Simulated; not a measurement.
**Single-point calculation, with input and output: CH5GeNSSi**

- system: CH5GeNSSi
- method: UKS wB97X/def2-TZVP

The geometry was changed on purpose from one at this level: PBE0-D4/def2-TZVP.

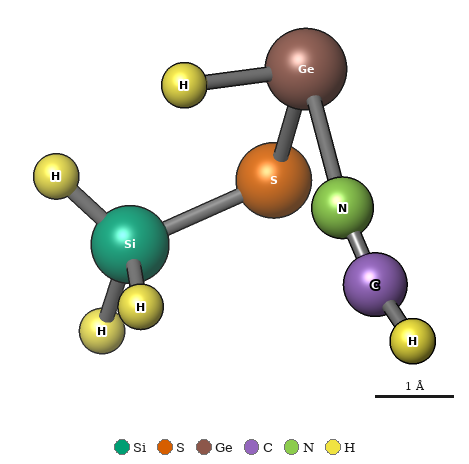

*The structure (ball-and-stick view, seen at a tilt). Sticks mark near contacts.*

**Summary**

| quantity | value |
| --- | --- |
| outcome | converged |
| total energy | −77840.2530 eV |
| SCF solution under orbital rotations | stable |
| hardware | 4 threads of Arm Neoverse V2, 23 GiB of memory available, shared host |
| wall time | 12 s (CPU time 45 s) |
| peak memory | 1.2 GiB |

**The input**
```yaml
crystal:
  periodic: [false, false, false]
  atoms:
    - {symbol: Si, position_ang: [-1.705795, 0.315249, -0.516131]}
    - {symbol: S, position_ang: [-0.616012, -1.343737, -1.089756]}
    - {symbol: Ge, position_ang: [1.414185, -0.581458, -1.544346]}
    - {symbol: C, position_ang: [1.851430, -0.609284, 1.826002]}
    - {symbol: N, position_ang: [1.842028, -0.349176, 0.732945]}
    - {symbol: H, position_ang: [-1.653625, 1.321930, -1.353539]}
    - {symbol: H, position_ang: [-1.140542, 0.821156, 0.755626]}
    - {symbol: H, position_ang: [-3.295183, -0.236910, -0.161864]}
    - {symbol: H, position_ang: [0.950728, 1.066836, -1.343502]}
    - {symbol: H, position_ang: [2.235179, -0.708085, 2.841055]}
basis:
  gaussian: {orbitals: def2-TZVP, fitting: {mean_field: def2-universal-jkfit}}
magnetization: {spin_polarized: true, initial_magnetization: 0}
hamiltonian: {xc: {name: wB97X}}
```

Command:
```bash
dft run in.yaml --threads 4 --pin off --events-out ev --progress --plain --max-ram 10444MiB
```

**The program's output**
```
Functional definition: wB97X
  name "wB97X"
  cite "Chai & Head-Gordon, J. Chem. Phys. 128, 084106 (2008) doi:10.1063/1.2834918"
  cite "Becke, J. Chem. Phys. 107, 8554 (1997) doi:10.1063/1.475007"
  parameter omega = 0.3/bohr
  parameter cx = 0.157706
  parameter cx1 = 0.726479
  parameter cx2 = 1.04760
  parameter cx3 = -5.70635
  parameter cx4 = 13.2794
  parameter css1 = -4.33879
  parameter css2 = 18.2308
  parameter css3 = -31.7430
  parameter css4 = 17.2901
  parameter cos1 = 2.37031
  parameter cos2 = -11.3995
  parameter cos3 = 6.58405
  parameter cos4 = -3.78132
  # The coefficients of nought are those of the uniform gas.
  exchange = spin_sum(e_x_unif_sr(omega)*poly(b97_u_x, 1 - cx, cx1, cx2, cx3, cx4)) + cx*exact_x_sr(omega)
      + exact_x_lr(omega)
  correlation = spin_sum(e_c_pw_same_spin*poly(b97_u_same, 1, css1, css2, css3, css4))
      + integral(e_c_pw_opposite_spin*poly(b97_u_opposite, 1, cos1, cos2, cos3, cos4))
764 factors; integrals over basis functions are off by at most 8.2e-1 eV
764 factors; integrals over basis functions are off by at most 1.9e-6 eV
mean field evaluation 1: about -77837.1013 eV, gradient 2.8e1 eV
mean field evaluation 2: about -77836.7331 eV, gradient 3.2e1 eV
mean field evaluation 4: about -77840.2319 eV, gradient 2.0e0 eV
mean field evaluation 8: about -77840.2530 eV, gradient 4.3e-2 eV
mean field evaluation 16: about -77840.2530 eV, gradient 5.1e-5 eV
mean field -77840.25301429 eV, -2860.5765362567 hartree, gradient 5.1e-5 eV, S^2 0.000000; 0 other end points of the search recorded, 0 dependent functions left out
reference -77840.25297647 eV, -2860.5765348667 hartree; 40, 40 occupied and 174, 174 virtual orbitals, 764 factors
Total energy: -77840.25297647 eV, -2860.5765348667 hartree
```
